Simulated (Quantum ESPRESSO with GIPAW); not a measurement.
# How far the functional moves the shieldings of ZnF₂

ZnF₂, tetragonal, space group P4₂/mnm (No. 136). The magnetic shielding tensors come from the GIPAW calculations (LDA, Wu-Cohen and PBE, Quantum ESPRESSO), with the atoms as given. Atoms, cutoff and mesh are the same in all of them. The shieldings leave out the macroscopic shape term, which is the same for all sites.

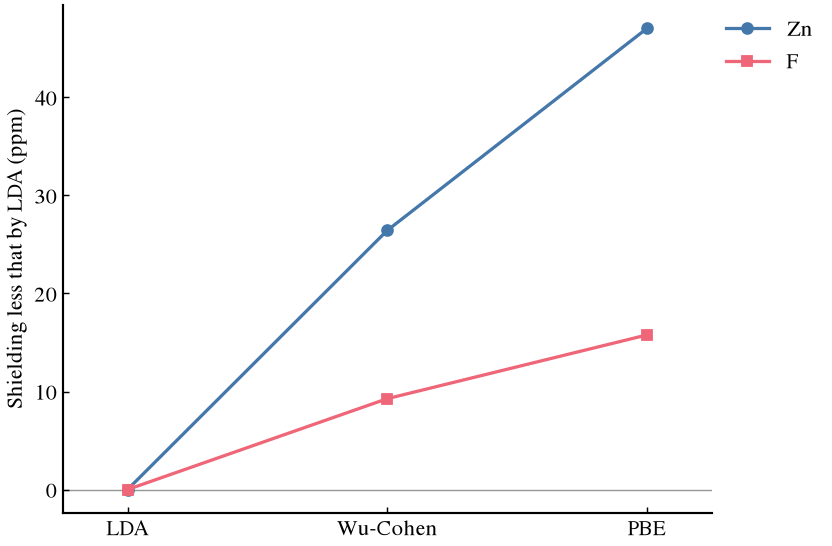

| site | neighbours | LDA (ppm) | Wu-Cohen (ppm) | PBE (ppm) |
| --- | --- | --- | --- | --- |
| Zn | six F at 2.01 to 2.05 Å | 1778.7 | 1805.1 | 1825.7 |
| F | three Zn at 2.01 to 2.05 Å | 330.1 | 339.3 | 345.8 |

Zn answers more to the functional: its shielding spans 47.0 ppm, that of F only 15.8 ppm. A reference compound computed with the same functional takes up part of such changes, so shifts agree better than shieldings.

Measured cost of this study's runs, whether or not they are used above (ZnF2, 6 atoms, k-mesh 4×4×6, cutoff 55 Ry), all on 4 MPI ranks of Intel Xeon Platinum 8488C (Sapphire Rapids), shared host:

| program | run | level | wall time |
| --- | --- | --- | --- |
| Quantum ESPRESSO's pw.x | SCF | PBE | 12 s |
| Quantum ESPRESSO's gipaw.x | NMR shieldings | PBE | 90 s |
| Quantum ESPRESSO's pw.x | SCF | LDA | 9.5 s |
| Quantum ESPRESSO's gipaw.x | NMR shieldings | LDA | 88 s |
| Quantum ESPRESSO's pw.x | SCF | Wu-Cohen | 15 s |
| Quantum ESPRESSO's gipaw.x | NMR shieldings | Wu-Cohen | 1.9 min |

Each time is that of one step. Some steps read the files of earlier runs, which need not all be listed here.

[This study's Quantum ESPRESSO runs used a patched development version (8.0dev).]
